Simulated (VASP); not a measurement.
# Electron bands of BN

BN in the hexagonal space group P6₃/mmc, a = 2.470 Å and c = 6.571 Å. The plot shows bands taken from an LDA calculation by VASP (11 × 11 × 4 k-points). Zero is the top of the valence band.

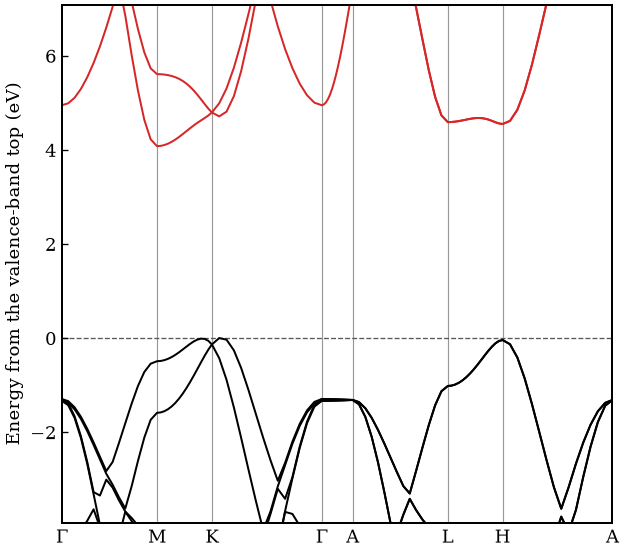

Along this path the valence-band top lies between K and Γ (about 7 % of the way from K) and the conduction-band bottom at M. That makes an indirect gap of 4.08 eV. Vertical transitions start at 4.57 eV, at M. Another maximum, between K and M (about 20 % of the way from K), lies only 13 meV lower. Gaps from LDA tend to fall short of measured ones, often by a third or more.

| point | highest filled (eV) | lowest empty (eV) | difference (eV) |
| --- | --- | --- | --- |
| Γ | −1.30 | 4.95 | 6.25 |
| M | −0.49 | 4.08 | 4.57 |
| K | −0.14 | 4.79 | 4.93 |
| A | −1.32 | 7.47 | 8.79 |
| L | −1.02 | 4.59 | 5.61 |
| H | −0.04 | 4.55 | 4.59 |

Some of these levels lie outside the frame of the plot.

Cost of the run (VASP, SCF and bands, LDA, BN, 4 atoms, k-mesh 11×11×4, cutoff 520 eV): 8.4 s of wall time on 4 MPI ranks of Intel Xeon 6975P-C (Granite Rapids), shared host.
